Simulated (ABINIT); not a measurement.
Effective mass calculation, with input and output: PbO (part 1 of 3)

The run: effective mass calculation of PbO (P4/nmm, 4 atoms in the cell). Method and program: Kohn-Sham DFT of a periodic cell, LDA, HGH LDA, no spin polarisation (ABINIT 10.8.3).

The structure derives from an entry of the Crystallography Open Database.

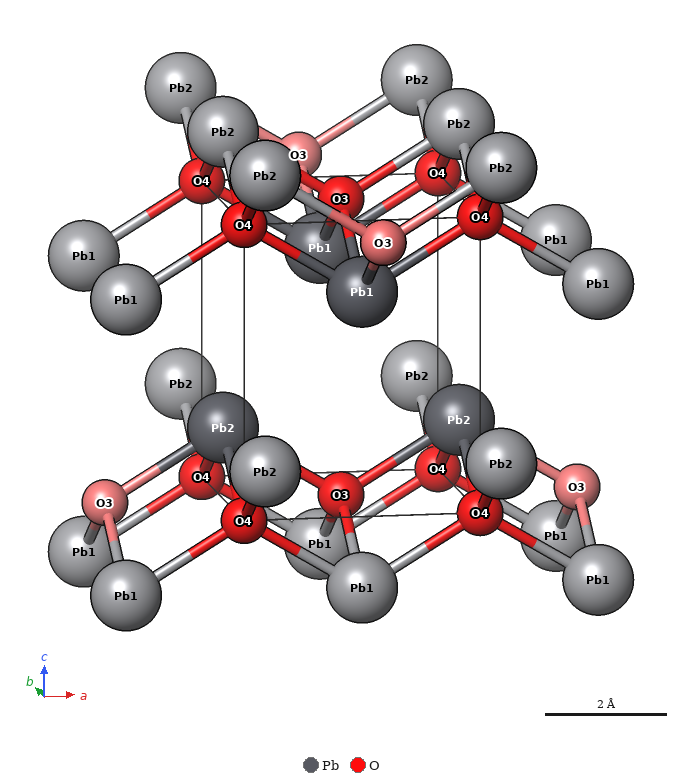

The structure (ball-and-stick view of the cell of the calculation, seen slightly off an axis; neighbours outside the cell are drawn fainter; atoms are numbered from 1 in the order of the input). An atom can appear more than once, as a periodic image.

### The input
```
# Datasets
ndtset 3

# Pseudopotentials
pp_dirpath "./"
pseudos "Pb.hgh, O.hgh"

# Structure
acell 3*1.0
rprim
     7.5400072373     0.0000000000     0.0000000000
     0.0000000000     7.5400072373     0.0000000000
     0.0000000000     0.0000000000     9.4675278844
ntypat 2
znucl 82 8
natom 4
typat 1 1 2 2
xred
            1/2            0.0   0.7600000000
            0.0            1/2   0.2400000000
            1/2            1/2            0.0
            0.0            0.0            0.0

# Plane-wave basis
ecut 1904.797037 eV

# Exchange and correlation
ixc 7

# Bands and occupations
occopt 1

# SCF cycle
nstep 80
diemac 6.0

# Output
iomode 3
prteig 0
prtebands 0

# Dataset 1: ground state
kptopt1 1
ngkpt1 5 5 4
nshiftk1 1
shiftk1 0.0 0.0 0.0
nband1 10
tolvrs1 1.0e-14
prtden1 1
prtwf1 0

# Datasets 2 and 3: the band edges
kptopt2 0
nkpt2 2
kpt2
  0.0 0.0 0.0
  0.4000000000 0.4000000000 0.0
istwfk2 2*1
nband2 16
getden2 1
kptopt3 0
nkpt3 2
kpt3
  0.0 0.0 0.0
  0.4000000000 0.4000000000 0.0
istwfk3 2*1
nband3 16
getden3 1

# Dataset 2: bands at fixed density
iscf2 -2
nbdbuf2 2
tolwfr2 1.0e-20
nstep2 200

# Dataset 3: effective masses
iscf3 -3
getwfk3 2
rfelfd3 2
rfdir3 1 1 1
nqpt3 1
qpt3 0.0 0.0 0.0
tolwfr3 1.0e-20
nbdbuf3 2
nstep3 200
efmas3 1
efmas_bands3 10 10 11 11
efmas_calc_dirs3 1
efmas_n_dirs3 5
efmas_dirs3
  1 0 0
  0 1 0
  0 0 1
  1 1 0
  1 1 1
efmas_ntheta3 40
prtwf3 0
prtden3 0
prtpot3 0
```

Run as:
```bash
abinit run.abi > log 2>&1
```

### Log
```
.Version 10.8.3 of ABINIT
 DATASET    1 : space group P4/n m m (#129); Bravais tP (primitive tetrag.)
================================================================================
 Values of the parameters that define the memory need for DATASET  1.
     intxc =       0    ionmov =       0      iscf =       7    lmnmax =       6
     lnmax =       6     mgfft =      72  mpssoang =       3    mqgrid =    3566
     natom =       4  nloc_mem =       1    nspden =       1   nspinor =       1
    nsppol =       1      nsym =      16    n1xccc =       0    ntypat =       2
    occopt =       1   xclevel =       1
       mpw =       15092          nfft =      259200          nkpt =          18
================================================================================
================================================================================

 DATASET    2 : space group P4/n m m (#129); Bravais tP (primitive tetrag.)
================================================================================
 Values of the parameters that define the memory need for DATASET  2.
     intxc =       0    ionmov =       0      iscf =      -2    lmnmax =       6
     lnmax =       6     mgfft =      72  mpssoang =       3    mqgrid =    3566
     natom =       4  nloc_mem =       1    nspden =       1   nspinor =       1
    nsppol =       1      nsym =      16    n1xccc =       0    ntypat =       2
    occopt =       1   xclevel =       1
       mpw =       15062          nfft =      259200          nkpt =           2
================================================================================
================================================================================

 DATASET    3 : space group P4/n m m (#129); Bravais tP (primitive tetrag.)
================================================================================
 Values of the parameters that define the memory need for DATASET  3 (RF).
     intxc =       0      iscf =      -3    lmnmax =      14     lnmax =       6
     mgfft =      72  mpssoang =       3    mqgrid =    3566     natom =       4
  nloc_mem =       1    nspden =       1   nspinor =       1    nsppol =       1
      nsym =      16    n1xccc =       0    ntypat =       2    occopt =       1
   xclevel =       1
      nfft =      259200          nkpt =           2
================================================================================
================================================================================

--------------------------------------------------------------------------------
------------- Echo of variables that govern the present computation ------------
--------------------------------------------------------------------------------
 -outvars: echo values of preprocessed input variables --------
            acell      1.0000000000E+00  1.0000000000E+00  1.0000000000E+00 Bohr
              amu      2.07200000E+02  1.59994000E+01
           diemac      6.00000000E+00
             ecut      7.00000000E+01 Hartree
           getden1          0
           getden2          1
           getden3          1
           getwfk1          0
           getwfk2          0
           getwfk3          2
             iscf1          7
             iscf2         -2
             iscf3         -3
              ixc           7
           jdtset        1    2    3
           kptopt1          1
           kptopt2          0
           kptopt3          0
         kptrlatt        5    0    0      0    5    0      0    0    4
          kptrlen1     3.77000362E+01
          kptrlen2     3.00000000E+01
          kptrlen3     3.00000000E+01
            natom           4
            nband1         10
            nband2         16
            nband3         16
           nbdbuf1          0
           nbdbuf2          2
           nbdbuf3          2
           ndtset           3
            ngfft          60      60      72
             nkpt1         18
             nkpt2          2
             nkpt3          2
             nqpt1          0
             nqpt2          0
             nqpt3          1
            nstep1         80
            nstep2        200
            nstep3        200
             nsym          16
           ntypat           2
        optdriver1          0
        optdriver2          0
        optdriver3          1
           prtden1          1
           prtden2          1
           prtden3          0
        prtebands           0
           prteig           0
            prtwf1          0
            prtwf2          1
            prtwf3          0
           rfelfd1          0
           rfelfd2          0
           rfelfd3          2
            rprim      7.5400072373E+00  0.0000000000E+00  0.0000000000E+00
                       0.0000000000E+00  7.5400072373E+00  0.0000000000E+00
                       0.0000000000E+00  0.0000000000E+00  9.4675278844E+00
           shiftk1     0.00000000E+00  0.00000000E+00  0.00000000E+00
           shiftk2     5.00000000E-01  5.00000000E-01  5.00000000E-01
           shiftk3     5.00000000E-01  5.00000000E-01  5.00000000E-01
          spgroup         129
           tolvrs1     1.00000000E-14
           tolvrs2     0.00000000E+00
           tolvrs3     0.00000000E+00
           tolwfr1     0.00000000E+00
           tolwfr2     1.00000000E-20
           tolwfr3     1.00000000E-20
            typat      1  1  2  2
           useylm1          0
           useylm2          0
           useylm3          1
           xangst      1.9949999987E+00  0.0000000000E+00  3.8075999974E+00
                       0.0000000000E+00  1.9949999987E+00  1.2023999992E+00
                       1.9949999987E+00  1.9949999987E+00  0.0000000000E+00
                       0.0000000000E+00  0.0000000000E+00  0.0000000000E+00
            xcart      3.7700036187E+00  0.0000000000E+00  7.1953211921E+00
                       0.0000000000E+00  3.7700036187E+00  2.2722066923E+00
                       3.7700036187E+00  3.7700036187E+00  0.0000000000E+00
                       0.0000000000E+00  0.0000000000E+00  0.0000000000E+00
             xred      5.0000000000E-01  0.0000000000E+00  7.6000000000E-01
                       0.0000000000E+00  5.0000000000E-01  2.4000000000E-01
                       5.0000000000E-01  5.0000000000E-01  0.0000000000E+00
                       0.0000000000E+00  0.0000000000E+00  0.0000000000E+00
            znucl       82.00000    8.00000

================================================================================

 chkinp: Checking input parameters for consistency, jdtset=   1.

 chkinp: Checking input parameters for consistency, jdtset=   2.

 chkinp: Checking input parameters for consistency, jdtset=   3.

================================================================================
== DATASET  1 ==================================================================

--- !DatasetInfo
iteration_state: {dtset: 1, }
dimensions: {natom: 4, nkpt: 18, mband: 10, nsppol: 1, nspinor: 1, nspden: 1, mpw: 15092, }
cutoff_energies: {ecut:  70.0, pawecutdg:  -1.0, }
electrons: {nelect:   2.00000000E+01, charge:   0.00000000E+00, occopt:   1.00000000E+00, tsmear:   1.00000000E-02, }
meta: {optdriver: 0, ionmov: 0, optcell: 0, iscf: 7, paral_kgb: 0, }
...

 Exchange-correlation functional for the present dataset will be:
  LDA: Perdew-Wang 92 LSD fit to Ceperley-Alder data - ixc=7
  J.P.Perdew and Y.Wang, PRB 45, 13244 (1992)

 Real(R)+Recip(G) space primitive vectors, cartesian coordinates (Bohr,Bohr^-1):
 R(1)=  7.5400072  0.0000000  0.0000000  G(1)=  0.1326259  0.0000000  0.0000000
 R(2)=  0.0000000  7.5400072  0.0000000  G(2)=  0.0000000  0.1326259  0.0000000
 R(3)=  0.0000000  0.0000000  9.4675279  G(3)=  0.0000000  0.0000000  0.1056242
 Unit cell volume ucvol=  5.3824514E+02 bohr^3
 Angles (23,13,12)=  9.00000000E+01  9.00000000E+01  9.00000000E+01 degrees

 getcut: wavevector=  0.0000  0.0000  0.0000  ngfft=  60  60  72
         ecut(hartree)=     70.000   => boxcut(ratio)=   2.01921

--- Pseudopotential description ------------------------------------------------
- pspini: atom type   1  psp file is ./Pb.hgh
  82.00000   4.00000     10605                znucl, zion, pspdat
    3    1    2    0      2001   0.00000      pspcod,pspxc,lmax,lloc,mmax,r2well

 pspatm : COMMENT -
  the projectors are not normalized,
  so that the KB energies are not consistent with
  definition in PRB44, 8503 (1991).
  However, this does not influence the results obtained hereafter.

- pspini: atom type   2  psp file is ./O.hgh
   8.00000   6.00000     10605                znucl, zion, pspdat
    3    1    1    0      2001   0.00000      pspcod,pspxc,lmax,lloc,mmax,r2well

 pspatm : COMMENT -
  the projectors are not normalized,
  so that the KB energies are not consistent with
  definition in PRB44, 8503 (1991).
  However, this does not influence the results obtained hereafter.

   4.97662550E+02                                ecore*ucvol(ha*bohr**3)
--------------------------------------------------------------------------------

================================================================================

--- !BeginCycle
iteration_state: {dtset: 1, }
solver: {iscf: 7, nstep: 80, nline: 4, wfoptalg: 0, }
tolerances: {tolvrs: 1.00E-14, }
...

     iter   Etot(hartree)      deltaE(h)  residm     vres2
 ETOT  1  -38.817391521562    -3.882E+01 1.511E-01 2.090E+03
 ETOT  2  -38.689553054244     1.278E-01 7.383E-02 9.535E+03
 ETOT  3  -39.277162209896    -5.876E-01 8.306E-02 1.216E+03
 ETOT  4  -39.303628878646    -2.647E-02 2.665E-03 5.987E+02
 ETOT  5  -39.335078721864    -3.145E-02 3.974E-04 4.316E-01
 ETOT  6  -39.335171890595    -9.317E-05 7.226E-06 1.848E-02
 ETOT  7  -39.335173651415    -1.761E-06 1.702E-07 4.035E-04
 ETOT  8  -39.335173701862    -5.045E-08 2.029E-08 1.127E-04
 ETOT  9  -39.335173700914     9.482E-10 8.436E-10 9.080E-05
 ETOT 10  -39.335173706366    -5.453E-09 2.638E-10 2.831E-07
 ETOT 11  -39.335173706404    -3.760E-11 8.197E-12 1.778E-09
 ETOT 12  -39.335173706408    -3.439E-12 2.342E-12 7.397E-10
 ETOT 13  -39.335173706406     1.840E-12 8.798E-14 8.717E-13
 ETOT 14  -39.335173706407    -1.293E-12 2.784E-14 6.859E-14
 ETOT 15  -39.335173706406     1.279E-12 1.033E-15 1.286E-14
 ETOT 16  -39.335173706408    -2.686E-12 3.339E-16 1.124E-15

 At SCF step   16       vres2   =  1.12E-15 < tolvrs=  1.00E-14 =>converged.

 Cartesian components of stress tensor (hartree/bohr^3)
  sigma(1 1)=  4.47122136E-04  sigma(3 2)=  0.00000000E+00
  sigma(2 2)=  4.47122136E-04  sigma(3 1)=  0.00000000E+00
  sigma(3 3)=  4.43285493E-04  sigma(2 1)=  0.00000000E+00

--- !ResultsGS
iteration_state: {dtset: 1, }
comment   : Summary of ground state results
lattice_vectors:
- [  7.5400072,   0.0000000,   0.0000000, ]
- [  0.0000000,   7.5400072,   0.0000000, ]
- [  0.0000000,   0.0000000,   9.4675279, ]
lattice_lengths: [   7.54001,    7.54001,    9.46753, ]
lattice_angles: [ 90.000,  90.000,  90.000, ] # degrees, (23, 13, 12)
lattice_volume:   5.3824514E+02
convergence: {deltae: -2.686E-12, res2:  1.124E-15, residm:  3.339E-16, diffor: null, }
etotal    :  -3.93351737E+01
entropy   :   0.00000000E+00
fermie    :   1.01867034E-01
cartesian_stress_tensor: # hartree/bohr^3
- [  4.47122136E-04,   0.00000000E+00,   0.00000000E+00, ]
- [  0.00000000E+00,   4.47122136E-04,   0.00000000E+00, ]
- [  0.00000000E+00,   0.00000000E+00,   4.43285493E-04, ]
pressure_GPa:  -1.3117E+01
xred      :
- [  5.0000E-01,   0.0000E+00,   7.6000E-01, Pb]
- [  0.0000E+00,   5.0000E-01,   2.4000E-01, Pb]
- [  5.0000E-01,   5.0000E-01,   0.0000E+00,  O]
- [  0.0000E+00,   0.0000E+00,   0.0000E+00,  O]
cartesian_forces: # hartree/bohr
- [ -0.00000000E+00,  -0.00000000E+00,   1.92240099E-02, ]
- [ -0.00000000E+00,  -0.00000000E+00,  -1.92240099E-02, ]
- [ -0.00000000E+00,  -0.00000000E+00,  -0.00000000E+00, ]
- [ -0.00000000E+00,  -0.00000000E+00,  -0.00000000E+00, ]
force_length_stats: {min:   0.00000000E+00, max:   1.92240099E-02, mean:   9.61200494E-03, }
...

 Integrated electronic density in atomic spheres:
 ------------------------------------------------
 Atom  Sphere_radius  Integrated_density
    1        2.00000          0.99340669
    2        2.00000          0.99340669
    3        2.00000          6.03001530
    4        2.00000          6.03001530
================================================================================

 ----iterations are completed or convergence reached----

 Mean square residual over all n,k,spin=   19.145E-19; max=  33.392E-17
 reduced coordinates (array xred) for    4 atoms
       0.500000000000      0.000000000000      0.760000000000
       0.000000000000      0.500000000000      0.240000000000
       0.500000000000      0.500000000000      0.000000000000
       0.000000000000      0.000000000000      0.000000000000
 rms dE/dt=  7.4303E-02; max dE/dt=  1.8200E-01; dE/dt below (all hartree)
    1       0.000000000000      0.000000000000     -0.182003849625
    2       0.000000000000      0.000000000000      0.182003849625
    3       0.000000000000      0.000000000000      0.000000000000
    4       0.000000000000      0.000000000000      0.000000000000

 cartesian coordinates (angstrom) at end:
    1      1.99499999865799     0.00000000000000     3.80759999742689
    2      0.00000000000000     1.99499999865799     1.20239999918744
    3      1.99499999865799     1.99499999865799     0.00000000000000
    4      0.00000000000000     0.00000000000000     0.00000000000000

 cartesian forces (hartree/bohr) at end:
    1     -0.00000000000000    -0.00000000000000     0.01922400988387
    2     -0.00000000000000    -0.00000000000000    -0.01922400988387
    3     -0.00000000000000    -0.00000000000000    -0.00000000000000
    4     -0.00000000000000    -0.00000000000000    -0.00000000000000
 frms,max,avg= 7.8481692E-03 1.9224010E-02   0.000E+00  0.000E+00  0.000E+00 h/b

 cartesian forces (eV/Angstrom) at end:
    1     -0.00000000000000    -0.00000000000000     0.98853833408414
    2     -0.00000000000000    -0.00000000000000    -0.98853833408414
    3     -0.00000000000000    -0.00000000000000    -0.00000000000000
    4     -0.00000000000000    -0.00000000000000    -0.00000000000000
 frms,max,avg= 4.0356908E-01 9.8853833E-01   0.000E+00  0.000E+00  0.000E+00 e/A
 length scales=  1.000000000000  1.000000000000  1.000000000000 bohr
              =  0.529177210544  0.529177210544  0.529177210544 angstroms
 Fermi (or HOMO) energy (hartree) =   0.10187   Average Vxc (hartree)=  -0.31958
 Eigenvalues (hartree) for nkpt=  18  k points:
 kpt#   1, nband= 10, wtk=  0.01000, kpt=  0.0000  0.0000  0.0000 (reduced coord)
  -0.55855   -0.48365   -0.16524   -0.14651   -0.05610   -0.05610    0.03966    0.04741
   0.04741    0.10187
 prteigrs : prtvol=0 or 1, do not print more k-points.

--- !EnergyTerms
iteration_state     : {dtset: 1, }
comment             : Components of total free energy in Hartree
kinetic             :  2.67539442536307E+01
hartree             :  1.60215834444169E+01
xc                  : -8.87972889647355E+00
Ewald energy        : -2.44066818035331E+01
psp_core            :  9.24602029398602E-01
local_psp           : -5.26726500851725E+01
non_local_psp       :  2.92375735132459E+00
total_energy        : -3.93351737064084E+01
total_energy_eV     : -1.07036460477784E+03
band_energy         : -2.57767338836030E+00
...

 Cartesian components of stress tensor (hartree/bohr^3)
  sigma(1 1)=  4.47122136E-04  sigma(3 2)=  0.00000000E+00
  sigma(2 2)=  4.47122136E-04  sigma(3 1)=  0.00000000E+00
  sigma(3 3)=  4.43285493E-04  sigma(2 1)=  0.00000000E+00

-Cartesian components of stress tensor (GPa)         [Pressure= -1.3117E+01 GPa]
- sigma(1 1)=  1.31547874E+01  sigma(3 2)=  0.00000000E+00
- sigma(2 2)=  1.31547874E+01  sigma(3 1)=  0.00000000E+00
- sigma(3 3)=  1.30419095E+01  sigma(2 1)=  0.00000000E+00

================================================================================
== DATASET  2 ==================================================================
```
